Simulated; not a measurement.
# Density of states of MgI₂

MgI₂, trigonal, space group P3̄m1 (No. 164), with a = 4.140 Å and c = 6.880 Å. Calculated with the PBEsol functional (a plane-wave cutoff of 420 eV and 12 × 12 × 4 k-points); the density of states was taken on 12 × 12 × 6 k-points. The curves are smoothed (Gaussian, σ = 0.1 eV). Zero is the top of the valence band. Much of the empty weight without a curve is what the projection leaves unassigned; the run counts them as Mg 3p, though other empty shells have a part in them.

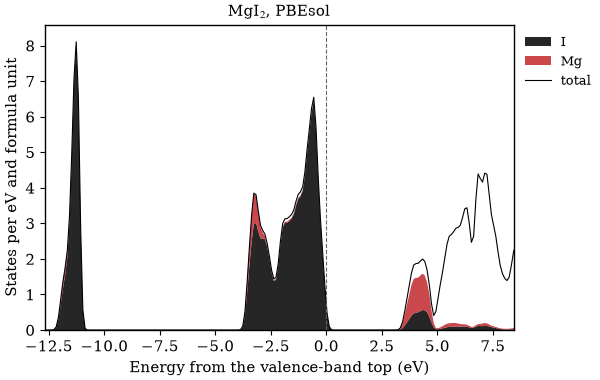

The uppermost 1 eV of the filled states is almost purely I 5p (98 %). The gap is 3.4 eV wide. The tallest filled peak in the plot stands near −11.3 eV and is nearly all I 5s (97 %). Two groups of filled states stand apart in the plot, 7.5 eV from each other: 12 electrons per formula unit between −3.7 and 0.0 eV (I 5p leads) and 4 electrons per formula unit between −12.1 and −11.2 eV (I 5s leads).

PBEsol as a rule gives too small a gap. The run has no spin–orbit coupling, which matters for I.

Run time: 14 s on 2 threads of Arm Neoverse V2, shared host (SCF, fields at the nuclei and DOS, PBEsol, MgI2, 3 atoms, k-mesh 12×12×4, cutoff 420 eV, dense mesh 12×12×6).
